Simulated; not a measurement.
# AlAsH3 (doublet): PBE, r2SCAN, PBE0, B3LYP, wB97M-V, B2PLYP, RPA-PBE over vertical spin and charge gaps, cc-pVTZ

How well do these functionals follow the top wave-function level for AlAsH3 (doublet) over vertical spin and charge gaps?

Method: cc-pVTZ, all electrons in the functionals, frozen cores in the correlation of double hybrids and RPA; program: unnamed code, Gaussian basis.

Plan: PBE, r2SCAN, PBE0, B3LYP, wB97M-V, B2PLYP, RPA-PBE, at charge 0, doublet; charge 0, quartet; charge 1, singlet; charge 1, triplet.

9 further runs of the same task are left out: 4 for a known fault of the program, 5 set aside as unsound or not needed.

## (1) The geometry

The geometry is a PBE0/def2-TZVP stationary point (not a proven minimum). No spin-orbit coupling is included. The filled d shell of As may be among the frozen orbitals whatever the setting's name suggests; the logs give the count.

5 atoms, charge 0, spin multiplicity 2.

Atoms are counted from 1 here; the program's logs count them from 0.

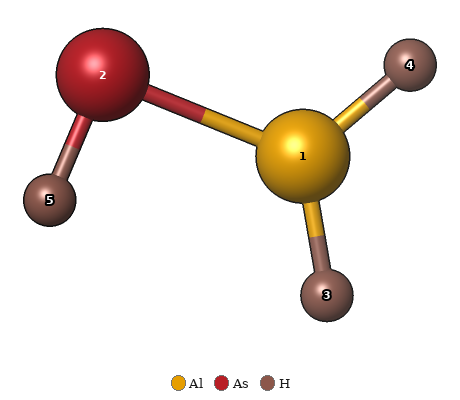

The structure; aluminium amber, arsenic red, hydrogen brown; atoms are numbered from 1 in the order of the file.

No dispersion term is added; wB97M-V holds VV10 nonlocal correlation. B3LYP takes the VWN-RPA correlation.

The geometry shown and the zero of energy belong to the point charge 0, doublet. The yardstick, UCCSDT(Q), and other wave-function levels (R restricted, U unrestricted, valence and pair active spaces) come from earlier runs.

## (2) PBE, charge 0, doublet

in.yaml reads:

```yaml
crystal:
  periodic: [false, false, false]
  atoms:
    - {symbol: Al, position_ang: [0.000000, 0.020463, 1.750773]}
    - {symbol: As, position_ang: [0.000000, -0.027757, -0.688843]}
    - {symbol: H, position_ang: [0.000000, 1.383794, 2.563130]}
    - {symbol: H, position_ang: [0.000000, -1.367803, 2.519896]}
    - {symbol: H, position_ang: [0.000000, 1.499472, -0.746751]}
basis:
  gaussian: {orbitals: cc-pVTZ}
magnetization: {spin_polarized: true, initial_magnetization: 1}
hamiltonian: {xc: {name: PBE}}
output: {orbitals: {seedname: orbitals}}
```

Run with:

```console
> dft run in.yaml --threads 2 --pin off --events-out ev --progress --plain --max-ram 24576MiB --backend cuda --devices 0, --max-vram 18GiB
```

Log, cut to the lines that bear on the results:

```text
Functional definition: PBE
  name "PBE"
  cite "Perdew, Burke & Ernzerhof, Phys. Rev. Lett. 77, 3865 (1996) doi:10.1103/PhysRevLett.77.3865"
  parent pbe
[...]
824 factors; their error is unknown
[...]
mean field -67474.41610172 eV, -2479.6390559364 hartree, gradient 3.0e-5 eV, S^2 0.752891; 3 other end points of the search recorded, 0 dependent functions left out
reference -67474.41614374 eV, -2479.6390574806 hartree; 25, 24 occupied and 94, 95 virtual orbitals, 824 factors
Total energy: -67474.41614374 eV, -2479.6390574806 hartree
```

Run time: 6 s. Hardware: 1 × H100 (card shared with other runs) with 2 threads of AMD EPYC 7R13, shared host; peak host memory 0.77 GiB.

From the report: ⟨S²⟩ of the determinant 0.753 (pure doublet: 0.75).

## (3) PBE, charge 0, quartet

in.yaml: that of step 2 with these lines changed.

```diff
@@ -10,3 +10,3 @@
   gaussian: {orbitals: cc-pVTZ}
-magnetization: {spin_polarized: true, initial_magnetization: 1}
+magnetization: {spin_polarized: true, initial_magnetization: 3}
 hamiltonian: {xc: {name: PBE}}
```

The command is unchanged.

Log, cut to the lines that bear on the results:

```text
Functional definition: PBE
  name "PBE"
  cite "Perdew, Burke & Ernzerhof, Phys. Rev. Lett. 77, 3865 (1996) doi:10.1103/PhysRevLett.77.3865"
  parent pbe
[...]
824 factors; their error is unknown
[...]
mean field -67470.67618593 eV, -2479.5016165661 hartree, gradient 3.7e-5 eV, S^2 3.756601; 8 other end points of the search recorded, 0 dependent functions left out
reference -67470.67623205 eV, -2479.5016182608 hartree; 26, 23 occupied and 93, 96 virtual orbitals, 824 factors
Total energy: -67470.67623205 eV, -2479.5016182608 hartree
```

It took 11 s on 1 × H100 (card shared with other runs) with 2 threads of AMD EPYC 7R13, shared host; peak host memory 0.77 GiB.

From the report: ⟨S²⟩ of the determinant 3.757 (pure quartet: 3.75).

From charge 0, doublet: +86.2 kcal/mol.

## (4) PBE, charge 1, singlet

in.yaml: that of step 3 with these lines changed.

```diff
@@ -10,3 +10,4 @@
   gaussian: {orbitals: cc-pVTZ}
-magnetization: {spin_polarized: true, initial_magnetization: 3}
+total_charge: 1
+magnetization: {spin_polarized: true, initial_magnetization: 0}
 hamiltonian: {xc: {name: PBE}}
```

Run with:

```console
> dft run in.yaml --threads 1 --pin off --events-out ev --progress --plain --max-ram 4096MiB --backend cpu
```

Log, cut to the lines that bear on the results:

```text
Functional definition: PBE
  name "PBE"
  cite "Perdew, Burke & Ernzerhof, Phys. Rev. Lett. 77, 3865 (1996) doi:10.1103/PhysRevLett.77.3865"
  parent pbe
[...]
824 factors; their error is unknown
[...]
mean field -67465.28606125 eV, -2479.3035331374 hartree, gradient 8.1e-6 eV, S^2 0.740414; 18 other end points of the search recorded, 0 dependent functions left out
reference -67465.28610417 eV, -2479.3035347150 hartree; 24, 24 occupied and 95, 95 virtual orbitals, 824 factors
Total energy: -67465.28610417 eV, -2479.3035347150 hartree
```

Run time: 29 s. Hardware: 1 thread of AMD EPYC 7R13, shared host; peak memory 0.27 GiB.

From the report: ⟨S²⟩ of the determinant 0.740 (pure singlet: 0.00). The determinant is far from a pure spin state, so its energy mixes those of several spin states (harmless only where they are near-degenerate, as at dissociation).

From charge 0, doublet: +210.5 kcal/mol.

## (5) PBE, charge 1, triplet

in.yaml: that of step 4 with these lines changed.

```diff
@@ -11,3 +11,3 @@
 total_charge: 1
-magnetization: {spin_polarized: true, initial_magnetization: 0}
+magnetization: {spin_polarized: true, initial_magnetization: 2}
 hamiltonian: {xc: {name: PBE}}
```

Run with:

```console
> dft run in.yaml --threads 2 --pin off --events-out ev --progress --plain --max-ram 24576MiB --backend cuda --devices 0, --max-vram 18GiB
```

Log, cut to the lines that bear on the results:

```text
Functional definition: PBE
  name "PBE"
  cite "Perdew, Burke & Ernzerhof, Phys. Rev. Lett. 77, 3865 (1996) doi:10.1103/PhysRevLett.77.3865"
  parent pbe
[...]
824 factors; their error is unknown
[...]
mean field -67465.30280530 eV, -2479.3041484699 hartree, gradient 1.4e-5 eV, S^2 2.004432; 6 other end points of the search recorded, 0 dependent functions left out
reference -67465.30284867 eV, -2479.3041500639 hartree; 25, 23 occupied and 94, 96 virtual orbitals, 824 factors
Total energy: -67465.30284867 eV, -2479.3041500639 hartree
```

Wall time 4.8 s (1 × H100 (card shared with other runs) with 2 threads of AMD EPYC 7R13, shared host); peak host memory 0.77 GiB.

From the report: ⟨S²⟩ of the determinant 2.004 (pure triplet: 2.00).

From charge 0, doublet: +210.2 kcal/mol.

## (6) r2SCAN, charge 0, doublet

in.yaml: that of step 5 with these lines changed.

```diff
@@ -10,5 +10,4 @@
   gaussian: {orbitals: cc-pVTZ}
-total_charge: 1
-magnetization: {spin_polarized: true, initial_magnetization: 2}
-hamiltonian: {xc: {name: PBE}}
-output: {orbitals: {seedname: orbitals}}
+magnetization: {spin_polarized: true, initial_magnetization: 1}
+hamiltonian: {xc: {name: r2SCAN}}
+output: {forces: true}
```

Launched as before.

Log:

```text
Functional definition: r2SCAN
  name "r2SCAN"
  cite "Furness, Kaplan, Ning, Perdew & Sun, J. Phys. Chem. Lett. 11, 8208 (2020) doi:10.1021/acs.jpclett.0c02405"
  cite "Furness, Kaplan, Ning, Perdew & Sun, J. Phys. Chem. Lett. 11, 9248 (2020) doi:10.1021/acs.jpclett.0c03077"
  parent r2scan
  parameter k0 = 0.174
  parameter k1 = 0.065
  parameter a1 = 4.9479
  exchange = r2scan_x(k0 = k0, k1 = k1, a1 = a1)
  correlation = r2scan_c
824 factors; their error is unknown
mean field evaluation 1: about -67485.7593 eV, gradient 1.1e1 eV
mean field evaluation 2: about -67486.3905 eV, gradient 4.7e0 eV
mean field evaluation 4: about -67486.5489 eV, gradient 3.9e-1 eV
mean field evaluation 8: about -67486.5350 eV, gradient 9.8e-2 eV
mean field evaluation 16: about -67486.5350 eV, gradient 4.5e-5 eV
mean field -67486.53501343 eV, -2480.0844177270 hartree, gradient 4.5e-5 eV, S^2 0.755645; 1 other end points of the search recorded, 0 dependent functions left out
the calculation of the forces begins
reference -67486.53502914 eV, -2480.0844183045 hartree; 25, 24 occupied and 94, 95 virtual orbitals, 824 factors
Total energy: -67486.53502914 eV, -2480.0844183045 hartree
Atom 0 at     0.000000     0.020463     1.750773 Å, force     0.000000     0.002151     0.018270 eV/Å
Atom 1 at     0.000000    -0.027757    -0.688843 Å, force    -0.000000     0.032471    -0.039458 eV/Å
Atom 2 at     0.000000     1.383794     2.563130 Å, force    -0.000000     0.012154     0.010944 eV/Å
Atom 3 at     0.000000    -1.367803     2.519896 Å, force    -0.000000    -0.010795     0.006890 eV/Å
Atom 4 at     0.000000     1.499472    -0.746751 Å, force     0.000000    -0.035980     0.003354 eV/Å
Dipole moment:     0.000000     0.060158     0.035309 e Å
```

It took 7 s on 1 × H100 (card shared with other runs) with 2 threads of AMD EPYC 7R13, shared host; peak host memory 0.8 GiB.

From the report: ⟨S²⟩ of the determinant 0.756 (pure doublet: 0.75).

## (7) r2SCAN, charge 0, quartet

in.yaml: that of step 6 with these lines changed.

```diff
@@ -10,3 +10,3 @@
   gaussian: {orbitals: cc-pVTZ}
-magnetization: {spin_polarized: true, initial_magnetization: 1}
+magnetization: {spin_polarized: true, initial_magnetization: 3}
 hamiltonian: {xc: {name: r2SCAN}}
```

The command is unchanged.

Log:

```text
Functional definition: r2SCAN
  name "r2SCAN"
  cite "Furness, Kaplan, Ning, Perdew & Sun, J. Phys. Chem. Lett. 11, 8208 (2020) doi:10.1021/acs.jpclett.0c02405"
  cite "Furness, Kaplan, Ning, Perdew & Sun, J. Phys. Chem. Lett. 11, 9248 (2020) doi:10.1021/acs.jpclett.0c03077"
  parent r2scan
  parameter k0 = 0.174
  parameter k1 = 0.065
  parameter a1 = 4.9479
  exchange = r2scan_x(k0 = k0, k1 = k1, a1 = a1)
  correlation = r2scan_c
824 factors; their error is unknown
mean field evaluation 1: about -67481.0430 eV, gradient 1.4e1 eV
mean field evaluation 2: about -67463.2775 eV, gradient 4.0e1 eV
mean field evaluation 4: about -67482.7259 eV, gradient 1.8e0 eV
mean field evaluation 8: about -67482.7654 eV, gradient 9.5e-2 eV
mean field evaluation 16: about -67482.7509 eV, gradient 1.9e-3 eV
mean field evaluation 32: about -67475.7659 eV, gradient 1.8e1 eV
mean field evaluation 64: about -67481.3854 eV, gradient 1.4e-1 eV
mean field -67482.75088155 eV, -2479.9453534457 hartree, gradient 1.6e-5 eV, S^2 3.763928; 7 other end points of the search recorded, 0 dependent functions left out
the calculation of the forces begins
reference -67482.75089862 eV, -2479.9453540728 hartree; 26, 23 occupied and 93, 96 virtual orbitals, 824 factors
Total energy: -67482.75089862 eV, -2479.9453540728 hartree
Atom 0 at     0.000000     0.020463     1.750773 Å, force    -0.000000    -0.507138     2.465018 eV/Å
Atom 1 at     0.000000    -0.027757    -0.688843 Å, force     0.000000     0.399752    -1.142539 eV/Å
Atom 2 at     0.000000     1.383794     2.563130 Å, force     0.000000     0.476650    -0.559600 eV/Å
Atom 3 at     0.000000    -1.367803     2.519896 Å, force     0.000000    -0.275584    -0.442969 eV/Å
Atom 4 at     0.000000     1.499472    -0.746751 Å, force     0.000000    -0.093681    -0.319910 eV/Å
Dipole moment:     0.000000     0.096075    -0.898196 e Å
```

Run time: 7 s. Hardware: 1 × H100 (card shared with other runs) with 2 threads of AMD EPYC 7R13, shared host; peak host memory 0.8 GiB.

From the report: ⟨S²⟩ of the determinant 3.764 (pure quartet: 3.75).

From charge 0, doublet: +87.3 kcal/mol.

## (8) r2SCAN, charge 1, singlet

in.yaml: that of step 7 with these lines changed.

```diff
@@ -10,4 +10,4 @@
   gaussian: {orbitals: cc-pVTZ}
-magnetization: {spin_polarized: true, initial_magnetization: 3}
+total_charge: 1
+magnetization: {spin_polarized: true, initial_magnetization: 0}
 hamiltonian: {xc: {name: r2SCAN}}
-output: {forces: true}
```

Run with:

```console
> dft run in.yaml --threads 1 --pin off --events-out ev --progress --plain --max-ram 4096MiB --backend cpu
```

Log, cut to the lines that bear on the results:

```text
Functional definition: r2SCAN
  name "r2SCAN"
  cite "Furness, Kaplan, Ning, Perdew & Sun, J. Phys. Chem. Lett. 11, 8208 (2020) doi:10.1021/acs.jpclett.0c02405"
  cite "Furness, Kaplan, Ning, Perdew & Sun, J. Phys. Chem. Lett. 11, 9248 (2020) doi:10.1021/acs.jpclett.0c03077"
  parent r2scan
[...]
824 factors; their error is unknown
[...]
mean field -67477.31013113 eV, -2479.7454095556 hartree, gradient 1.2e-5 eV, S^2 0.818327; 16 other end points of the search recorded, 0 dependent functions left out
reference -67477.31014759 eV, -2479.7454101604 hartree; 24, 24 occupied and 95, 95 virtual orbitals, 824 factors
Total energy: -67477.31014759 eV, -2479.7454101604 hartree
```

Run time: 70 s. Hardware: 1 thread of AMD EPYC 7R13, shared host; peak memory 0.31 GiB.

From the report: ⟨S²⟩ of the determinant 0.818 (pure singlet: 0.00). The determinant is far from a pure spin state, so its energy mixes those of several spin states (harmless only where they are near-degenerate, as at dissociation).

From charge 0, doublet: +212.7 kcal/mol.

## (9) r2SCAN, charge 1, triplet

in.yaml: that of step 8 with these lines changed.

```diff
@@ -11,3 +11,3 @@
 total_charge: 1
-magnetization: {spin_polarized: true, initial_magnetization: 0}
+magnetization: {spin_polarized: true, initial_magnetization: 2}
 hamiltonian: {xc: {name: r2SCAN}}
```

Run with:

```console
> dft run in.yaml --threads 2 --pin off --events-out ev --progress --plain --max-ram 24576MiB --backend cuda --devices 0, --max-vram 18GiB
```

Log, cut to the lines that bear on the results:

```text
Functional definition: r2SCAN
  name "r2SCAN"
  cite "Furness, Kaplan, Ning, Perdew & Sun, J. Phys. Chem. Lett. 11, 8208 (2020) doi:10.1021/acs.jpclett.0c02405"
  cite "Furness, Kaplan, Ning, Perdew & Sun, J. Phys. Chem. Lett. 11, 9248 (2020) doi:10.1021/acs.jpclett.0c03077"
  parent r2scan
[...]
824 factors; their error is unknown
[...]
mean field -67477.34414455 eV, -2479.7466595255 hartree, gradient 4.6e-5 eV, S^2 2.009704; 3 other end points of the search recorded, 0 dependent functions left out
reference -67477.34416113 eV, -2479.7466601347 hartree; 25, 23 occupied and 94, 96 virtual orbitals, 824 factors
Total energy: -67477.34416113 eV, -2479.7466601347 hartree
```

It took 4.1 s on 1 × H100 (card shared with other runs) with 2 threads of AMD EPYC 7R13, shared host; peak host memory 0.8 GiB.

From the report: ⟨S²⟩ of the determinant 2.010 (pure triplet: 2.00).

From charge 0, doublet: +211.9 kcal/mol.

## (10) PBE0, charge 0, doublet

in.yaml: that of step 9 with these lines changed.

```diff
@@ -10,4 +10,4 @@
   gaussian: {orbitals: cc-pVTZ}
-total_charge: 1
-magnetization: {spin_polarized: true, initial_magnetization: 2}
-hamiltonian: {xc: {name: r2SCAN}}
+magnetization: {spin_polarized: true, initial_magnetization: 1}
+hamiltonian: {xc: {name: PBE0}}
+output: {forces: true, orbitals: {seedname: orbitals}}
```

The command is unchanged.

Log, cut to the lines that bear on the results:

```text
Functional definition: PBE0
  name "PBE0"
  cite "Adamo & Barone, J. Chem. Phys. 110, 6158 (1999) doi:10.1063/1.478522"
  cite "Perdew, Burke & Ernzerhof, Phys. Rev. Lett. 77, 3865 (1996) doi:10.1103/PhysRevLett.77.3865"
  parent pbe
[...]
889 factors; their error is unknown
[...]
mean field -67476.98228158 eV, -2479.7333613068 hartree, gradient 3.2e-5 eV, S^2 0.754068; 1 other end points of the search recorded, 0 dependent functions left out
[...]
Atom 1 at     0.000000    -0.027757    -0.688843 Å, force     0.000000     0.004874    -0.034169 eV/Å
Atom 2 at     0.000000     1.383794     2.563130 Å, force     0.000000     0.032889     0.018261 eV/Å
Atom 3 at     0.000000    -1.367803     2.519896 Å, force    -0.000000    -0.034394     0.019536 eV/Å
Atom 4 at     0.000000     1.499472    -0.746751 Å, force    -0.000000    -0.002165    -0.003813 eV/Å
Dipole moment:     0.000000     0.059014     0.036893 e Å
```

Run time: 5.5 s. Hardware: 1 × H100 (card shared with other runs) with 2 threads of AMD EPYC 7R13, shared host; peak host memory 0.79 GiB.

From the report: ⟨S²⟩ of the determinant 0.754 (pure doublet: 0.75).

## (11) PBE0, charge 0, quartet

in.yaml: that of step 10 with these lines changed.

```diff
@@ -10,3 +10,3 @@
   gaussian: {orbitals: cc-pVTZ}
-magnetization: {spin_polarized: true, initial_magnetization: 1}
+magnetization: {spin_polarized: true, initial_magnetization: 3}
 hamiltonian: {xc: {name: PBE0}}
```

Launched as before.

Log, cut to the lines that bear on the results:

```text
Functional definition: PBE0
  name "PBE0"
  cite "Adamo & Barone, J. Chem. Phys. 110, 6158 (1999) doi:10.1063/1.478522"
  cite "Perdew, Burke & Ernzerhof, Phys. Rev. Lett. 77, 3865 (1996) doi:10.1103/PhysRevLett.77.3865"
  parent pbe
[...]
889 factors; their error is unknown
[...]
mean field -67473.11013892 eV, -2479.5910626887 hartree, gradient 2.5e-5 eV, S^2 3.759189; 4 other end points of the search recorded, 0 dependent functions left out
[...]
Atom 1 at     0.000000    -0.027757    -0.688843 Å, force    -0.000000     0.347632    -1.226708 eV/Å
Atom 2 at     0.000000     1.383794     2.563130 Å, force    -0.000000     0.454472    -0.584278 eV/Å
Atom 3 at     0.000000    -1.367803     2.519896 Å, force     0.000000    -0.268361    -0.461890 eV/Å
Atom 4 at     0.000000     1.499472    -0.746751 Å, force    -0.000000    -0.047647    -0.317856 eV/Å
Dipole moment:     0.000000     0.091898    -0.921973 e Å
```

Wall time 9 s (1 × H100 (card shared with other runs) with 2 threads of AMD EPYC 7R13, shared host); peak host memory 0.79 GiB.

From the report: ⟨S²⟩ of the determinant 3.759 (pure quartet: 3.75).

From charge 0, doublet: +89.3 kcal/mol.

## (12) PBE0, charge 1, singlet

in.yaml: that of step 11 with these lines changed.

```diff
@@ -10,4 +10,5 @@
   gaussian: {orbitals: cc-pVTZ}
-magnetization: {spin_polarized: true, initial_magnetization: 3}
+total_charge: 1
+magnetization: {spin_polarized: true, initial_magnetization: 0}
 hamiltonian: {xc: {name: PBE0}}
-output: {forces: true, orbitals: {seedname: orbitals}}
+output: {orbitals: {seedname: orbitals}}
```

Run with:

```console
> dft run in.yaml --threads 1 --pin off --events-out ev --progress --plain --max-ram 4096MiB --backend cpu
```

Log, cut to the lines that bear on the results:

```text
Functional definition: PBE0
  name "PBE0"
  cite "Adamo & Barone, J. Chem. Phys. 110, 6158 (1999) doi:10.1063/1.478522"
  cite "Perdew, Burke & Ernzerhof, Phys. Rev. Lett. 77, 3865 (1996) doi:10.1103/PhysRevLett.77.3865"
  parent pbe
[...]
889 factors; their error is unknown
[...]
mean field -67467.78552335 eV, -2479.3953866756 hartree, gradient 9.2e-6 eV, S^2 0.710859; 8 other end points of the search recorded, 0 dependent functions left out
reference -67467.78555564 eV, -2479.3953878622 hartree; 24, 24 occupied and 95, 95 virtual orbitals, 889 factors
Total energy: -67467.78555564 eV, -2479.3953878622 hartree
```

Wall time 19 s (1 thread of AMD EPYC 7R13, shared host); peak memory 0.32 GiB.

From the report: ⟨S²⟩ of the determinant 0.711 (pure singlet: 0.00). The determinant is far from a pure spin state, so its energy mixes those of several spin states (harmless only where they are near-degenerate, as at dissociation).

From charge 0, doublet: +212.1 kcal/mol.

The fields below are evaluated on a grid from the run's orbitals.

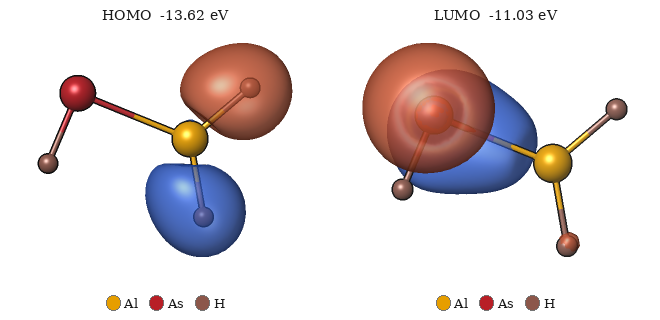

PBE0/cc-pVTZ orbitals (alpha spin) near the gap, drawn at the value that encloses 70 % of each; the two colours are the two signs.

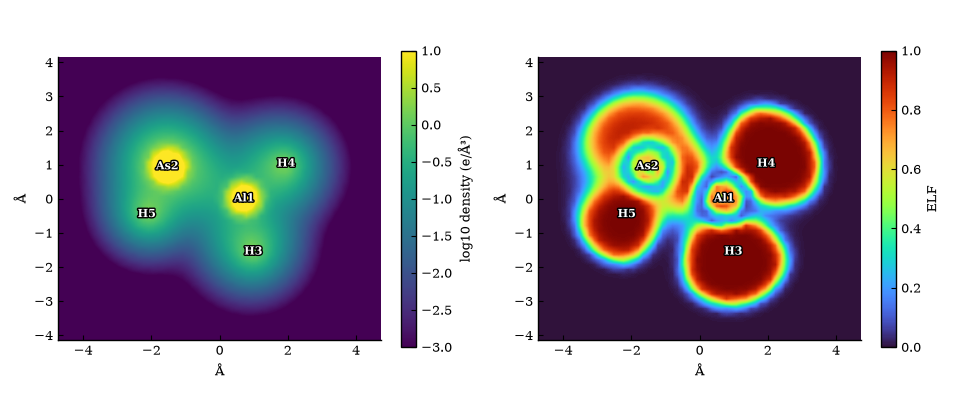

Density (left) and ELF (right) in a plane through or near 5 of the atoms.

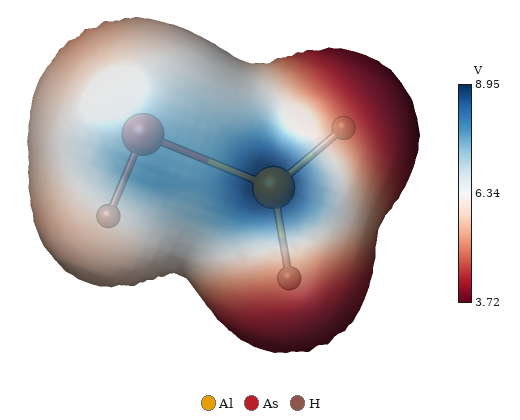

The potential that a unit positive charge feels on the 0.002 e/bohr³ surface, from 3.72 to 8.95 V.

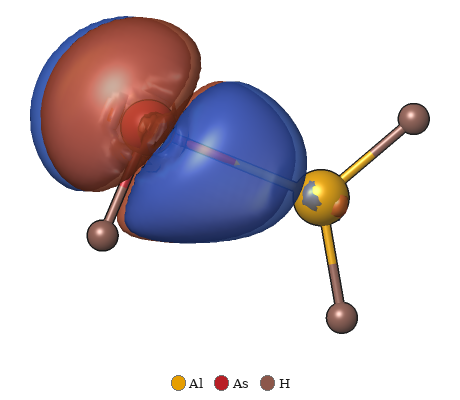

Spin density at ±0.02 e/Å³ (alpha excess blue, beta excess red).

## (13) PBE0, charge 1, triplet

in.yaml: that of step 12 with these lines changed.

```diff
@@ -11,3 +11,3 @@
 total_charge: 1
-magnetization: {spin_polarized: true, initial_magnetization: 0}
+magnetization: {spin_polarized: true, initial_magnetization: 2}
 hamiltonian: {xc: {name: PBE0}}
```

Run with:

```console
> dft run in.yaml --threads 2 --pin off --events-out ev --progress --plain --max-ram 24576MiB --backend cuda --devices 0, --max-vram 18GiB
```

Log, cut to the lines that bear on the results:

```text
Functional definition: PBE0
  name "PBE0"
  cite "Adamo & Barone, J. Chem. Phys. 110, 6158 (1999) doi:10.1063/1.478522"
  cite "Perdew, Burke & Ernzerhof, Phys. Rev. Lett. 77, 3865 (1996) doi:10.1103/PhysRevLett.77.3865"
  parent pbe
[...]
889 factors; their error is unknown
[...]
mean field -67467.78609887 eV, -2479.3954078257 hartree, gradient 2.8e-5 eV, S^2 2.007539; 2 other end points of the search recorded, 0 dependent functions left out
reference -67467.78613143 eV, -2479.3954090220 hartree; 25, 23 occupied and 94, 96 virtual orbitals, 889 factors
Total energy: -67467.78613143 eV, -2479.3954090220 hartree
```

Wall time 3.9 s (1 × H100 (card shared with other runs) with 2 threads of AMD EPYC 7R13, shared host); peak host memory 0.78 GiB.

From the report: ⟨S²⟩ of the determinant 2.008 (pure triplet: 2.00).

From charge 0, doublet: +212.1 kcal/mol.

## (14) B3LYP, charge 0, doublet

in.yaml: that of step 13 with these lines changed.

```diff
@@ -10,5 +10,3 @@
   gaussian: {orbitals: cc-pVTZ}
-total_charge: 1
-magnetization: {spin_polarized: true, initial_magnetization: 2}
-hamiltonian: {xc: {name: PBE0}}
-output: {orbitals: {seedname: orbitals}}
+magnetization: {spin_polarized: true, initial_magnetization: 1}
+hamiltonian: {xc: {name: B3LYP}}
```

Same command.

Log, cut to the lines that bear on the results:

```text
Functional definition: B3LYP
  name "B3LYP"
  cite "Stephens, Devlin, Chabalowski & Frisch, J. Phys. Chem. 98, 11623 (1994) doi:10.1021/j100096a001"
  cite "Becke, Phys. Rev. A 38, 3098 (1988) doi:10.1103/PhysRevA.38.3098"
  cite "Lee, Yang & Parr, Phys. Rev. B 37, 785 (1988) doi:10.1103/PhysRevB.37.785"
  cite "Vosko, Wilk & Nusair, Can. J. Phys. 58, 1200 (1980) doi:10.1139/p80-159"
[...]
873 factors; their error is unknown
[...]
mean field -67489.49648742 eV, -2480.1932498891 hartree, gradient 3.2e-5 eV, S^2 0.752596; 1 other end points of the search recorded, 0 dependent functions left out
reference -67489.49673572 eV, -2480.1932590139 hartree; 25, 24 occupied and 94, 95 virtual orbitals, 873 factors
Total energy: -67489.49673572 eV, -2480.1932590139 hartree
```

Wall time 8 s (1 × H100 (card shared with other runs) with 2 threads of AMD EPYC 7R13, shared host); peak host memory 0.78 GiB.

From the report: ⟨S²⟩ of the determinant 0.753 (pure doublet: 0.75).

[end of part 1 of 3]
